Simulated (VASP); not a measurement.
# Vibrational modes of KTaO₃

KTaO₃, cubic, space group Pm3̄m (No. 221). The arrows show how the atoms move in two of the vibrations at the zone centre; half a period later all arrows turn round. Modes computed with r²SCAN+rVV10 in VASP, at the computed lattice constants.

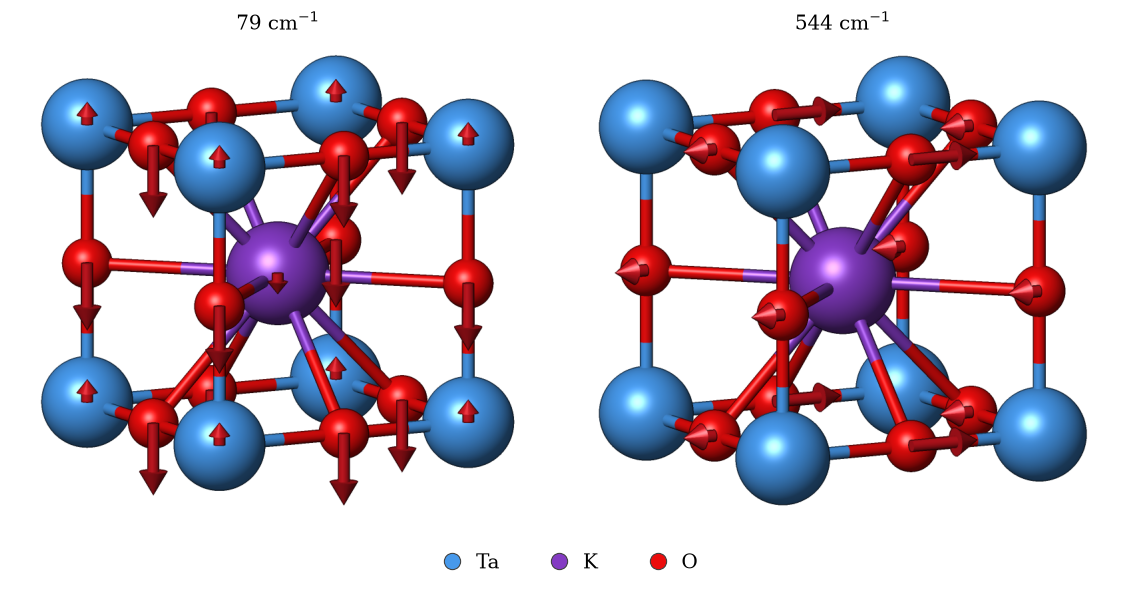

- The mode at 79 cm⁻¹ is threefold, so the motion can also point elsewhere; in it O has 68 % of the kinetic energy.
- The mode at 544 cm⁻¹ is threefold, so the motion can also point elsewhere; in it the Ta atom and the K atom stay at rest and the O atoms move.

The lowest polar modes of KTaO₃ at the zone centre depend strongly on volume, functional and k-points, so their values here are no measure of the real ones.

Run time: 7.4 min on 4 MPI ranks of AMD EPYC 9R14 (Zen 4), shared host (VASP, finite displacements, r2SCAN+rVV10, KTaO3, 5 atoms, k-mesh 6×6×6, cutoff 520 eV).
